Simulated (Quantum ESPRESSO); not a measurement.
# How the atoms sit in Mg₃Cd

Mg₃Cd (space group P6₃/mmc, No. 194); a = 6.205 Å and c = 4.865 Å. The picture shows the structure after relaxing cell and atoms with LDA in Quantum ESPRESSO.

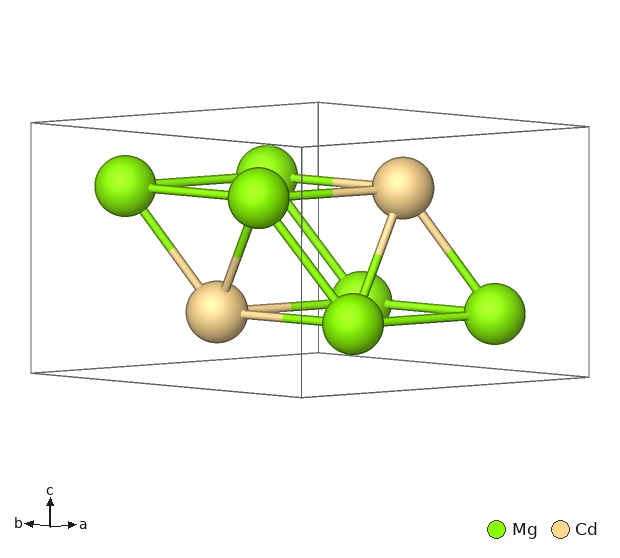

The frame is the conventional cell.

Around each Mg lie eight Mg and four Cd, at the corners of an anticuboctahedron, 3.01–3.15 Å away. Each Cd has twelve Mg neighbours, 3.01–3.10 Å away, at the corners of an anticuboctahedron.

The conventional cell holds 2 formula units in 162.2 Å³, which makes a density of 3.79 g/cm³.

Cost of the run (Quantum ESPRESSO's pw.x, cell relaxation, LDA, Mg3Cd, 8 atoms, k-mesh 6×6×6, cutoff 1387.8 eV): 25 min of wall time on 4 MPI ranks of Arm Neoverse V1, shared host.

[This study's Quantum ESPRESSO runs used version 7.5.]
